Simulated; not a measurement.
# SnO2 (P4_2/mnm):Lu_Sn, thermodynamic levels from a 72-atom cell, part 2 of 2

Charge states of Lu_Sn in SnO2 (P4_2/mnm), set against the band edges. Model: a cell of 72 host atoms with 1 Sn taken out and 1 Lu put in.

Place-levels on r2SCAN runs: charge-transition levels and formation energies with image-charge correction and potential alignment at the atomic sites; PAW set soft_1.

So far: The structure; What was run first; Placing the levels, r2SCAN.

### Step 3. Placing the levels, r2SCAN (continued)

Levels between the charges placed, in eV above the valence top:

```
        gap (eV)  (+1/0)  (0/−1)
r2SCAN      1.80    0.00    0.05
```

Corrections by state:

```
charge  moment (μB)  image terms and alignment (eV)  band filling (eV)                                  ε used  over the lowest of its charge, as the program ranks them, band filling apart (eV)
    +1          0.0                           0.121             -0.233  principal values (10.42, 13.48, 13.48)                                                                              0.000
     0          1.0                           0.000                  -                                       -                                                                              0.000
    −1          0.0                           0.058                  -  principal values (10.42, 13.48, 13.48)                                                                              0.000
    +1          2.0                           0.158                  -  principal values (10.42, 13.48, 13.48)                                                                              0.127
```

The charged structures listed were also run neutral, and place-levels reads from each pair, by the potential or the spins, how wide the charge is by which they differ; that can be the carrier of either run.

```
charge  rms radius (Å)  spread where it is widest against the cell (Å)  wide from (Å)  reading
    +1             7.0                                            4.64           1.66     wide
    −1             5.5                                            3.51           1.66     wide
```

The neutral runs of these pairs need not share the spin of the lowest neutral state, and very wide values only mean spread over the cell.

From the program's caveats on the states, each cut to its opening words:

- charge +1: it parts from the run at its places by a charge that spreads by about 4.6 Å along one vector (1.7 Å or more is wide), by its potential at epsilon [4.6, 4.6, [...]
- charge +1: a band-filling correction moves a carrier to the host's band edge, which changes its energy by -0.233 eV
- charge 0 (1 μB), +1 (2 μB): flagged: stability check not made
- charge −1: it parts from the run at its places by a charge that spreads by about 3.5 Å along one vector (1.7 Å or more is wide), by its potential at epsilon [4.6, 4.6, [...]
- charge +1 (2 μB): it parts from the run at its places by a charge that spreads by about 2.7 Å along one vector (1.7 Å or more is wide), by its potential at epsilon [4.6, 4.6, [...]
- charge +1 (2 μB): its moments are held at its close (magnetization.spin_locking), by a field of 0.040 eV a Bohr magneton, and its energy and levels are of the state that this [...]

The host's formation energy from the elements is -1.867 eV per atom; it sets how far the chemical potentials can move.

Limit set by the element alone; other compounds of these elements are not counted. Chemical potentials from the elements' reference states: O 0.00 eV, Sn -5.60 eV, Lu 0.00 eV. Formation energies (O-rich), with the Fermi level at the valence top and at the conduction bottom (gap 1.80 eV):

```
charge  at valence top (eV)  at conduction bottom (eV)  correction included (eV)
    +1                -8.03                      -6.23                     -0.11
     0                -8.03                      -8.03                      0.00
    −1                -7.98                      -9.78                      0.06
```

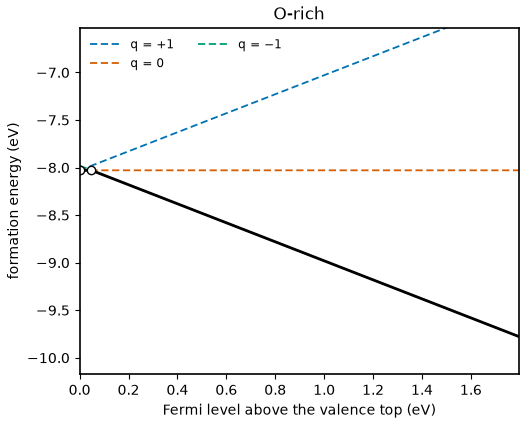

Formation energy against Fermi level; the thick line follows the lowest charge state and circles mark the transition levels.

Limit set by the element alone; other compounds of these elements are not counted. Chemical potentials from the elements' reference states: Sn 0.00 eV, O -2.80 eV, Lu 0.00 eV. Formation energy by charge state (Sn-rich; gap 1.80 eV):

```
charge  at valence top (eV)  at conduction bottom (eV)  correction included (eV)
    +1                -2.43                      -0.63                     -0.11
     0                -2.43                      -2.43                      0.00
    −1                -2.38                      -4.17                      0.06
```

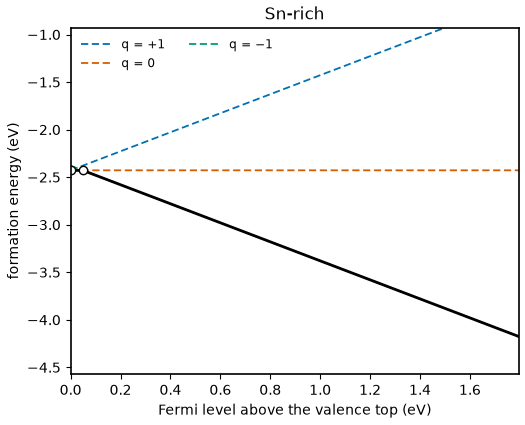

Formation energy against Fermi level; the thick line follows the lowest charge state and circles mark the transition levels.

### Step 4. Effect of the sampling

The relaxations' own energies give the levels at their sampling, for comparison.

Contents of levels.relax_mesh.yaml:

```yaml
host:
  run: host.relax.run
states: [qm1.relax.run, q0_M1.relax.run, qp1.relax.run, qp1_M2.relax.run]
chemical_potentials:
  Sn:
    energy: -6038.703821
    dataset: <sha256 of the dataset>
  Lu:
    energy: -14744.268682
    dataset: "<sha256 of the dataset>"
```

On the command line:

```bash
dft place-levels levels.relax_mesh.yaml -- --threads 4 --pin off --max-ram 15073MiB
```

The program printed:

```text
[...]
(0/-1) 0.041 eV above the valence edge, 1.754 eV under the conduction edge
formation energy of charge +1: -2.429 eV with the Fermi level at the valence edge
formation energy of charge 0: -2.429 eV with the Fermi level at the valence edge
formation energy of charge -1: -2.388 eV with the Fermi level at the valence edge
  edges by r2scan, gap 1.795 eV; the host is sampled to repeats of 13.46 Å
[... the lines on each state left out ...]
```

It took 0.13 s on 4 threads of Arm Neoverse V2, shared host.

Levels between neighbouring charges, in eV above the valence top:

```
                        gap (eV)  (+1/0)  (0/−1)
one point at (¼, ¼, ¼)      1.80    0.00    0.04
  a 2×2×2 shifted mesh      1.80    0.00    0.05
```

Going from one point at (¼, ¼, ¼) to a 2×2×2 shifted mesh moves the levels that carry no band-filling term by up to 0.01 eV and formation energies against the elements by up to 0.01 eV; band-filling terms, which differ between samplings, are in these energies.

### Step 5. Outcome

* gap of the host: 1.80 eV (r2SCAN)
* level (plus 1/0): 0.00 eV above the valence top (-0.23 eV above the valence top without the band-filling term)
* level (0/minus 1): 0.05 eV above the valence top
* lowest of the charges placed, just above the valence top (0.02 eV): 0
* lowest of the charges placed, just below the conduction bottom (0.02 eV): −1
* lowest formation energy at mid-gap of the charges run, O-rich: -8.88 eV
* lowest formation energy at mid-gap of the charges run, Sn-rich: -3.28 eV

**Reading.** Of the charges placed (−1, 0 and +1), the lowest changes at 0.05 eV (0/−1) above the valence top, in a gap of 1.80 eV. (0/−1) lies nearer to a band edge than the share of the finite-size correction in it (0.06 eV), and that correction holds for a localised charge alone. (0/−1) lies 0.05 eV from a band edge, less than the doubt on such levels. Charges below −1 were not placed, so these runs say nothing of levels that involve them. States placed: +1 at 0 μB and 2 μB; 0 at 1 μB; −1 at 0 μB. Other spin states or structures, where not listed, weren't placed. The program finds carriers beyond a band edge of the host and adds a band-filling term at charge +1 (-0.23 eV); steps to such a charge show no bound level, and a defect level inside a band would be read the same way. Lu is taken at its element; compounds, which aren't counted here, bound the chemical potentials and would shift these formation energies. The lowest formation energy (O-rich and Sn-rich) is negative across the gap, so the defect would form by itself: these chemical potentials lie beyond what competing compounds allow, or the host is unstable against it. Going from one point at (¼, ¼, ¼) to a 2×2×2 shifted mesh moves the levels that carry no band-filling term by up to 0.01 eV and formation energies against the elements by up to 0.01 eV; band-filling terms, which differ between samplings, are in these energies. What this leaves open: r2SCAN makes the gap too small and tends to spread out bound carriers; where a gas molecule sets a chemical potential or the host's formation energy, its binding is uncorrected; spin–orbit coupling, which can matter with heavy atoms, is left out.

Calculation against experiment:

| quantity | measured | r2SCAN |
| --- | --- | --- |
| band gap (least gap of the host) (eV) | 3.6 | 1.80 (-1.80 eV) |

Measured values from pmc:6679235 (2019).

Verdict: The band gap is off by -1.80 eV. Local and semilocal functionals usually give gaps below the measured ones. Spin-orbit coupling, left out here, can change the gap with such heavy elements. Zero-point and thermal motion shift the measured gap.

[Logs are printed without paths, hosts, clocks, repeated set-up lines and the standing remarks that a program may print on its own settings, such as how far it seeks lower states.]

[Hosts, paths, dates, database ids (printed as entryN), source tags and the programs' standing remarks are cut or masked in the printed files.]

[Where a table of states has a column of steps, it counts the stored structures, which are thinned; the runs took as many ionic steps or more.]

[A defect's name tells the site on which it was built; relaxed atoms can leave that site.]

[For some hosts the program warned that the k-mesh of the response run may be too coarse for force constants and the static dielectric constant; such warnings are not shown here.]
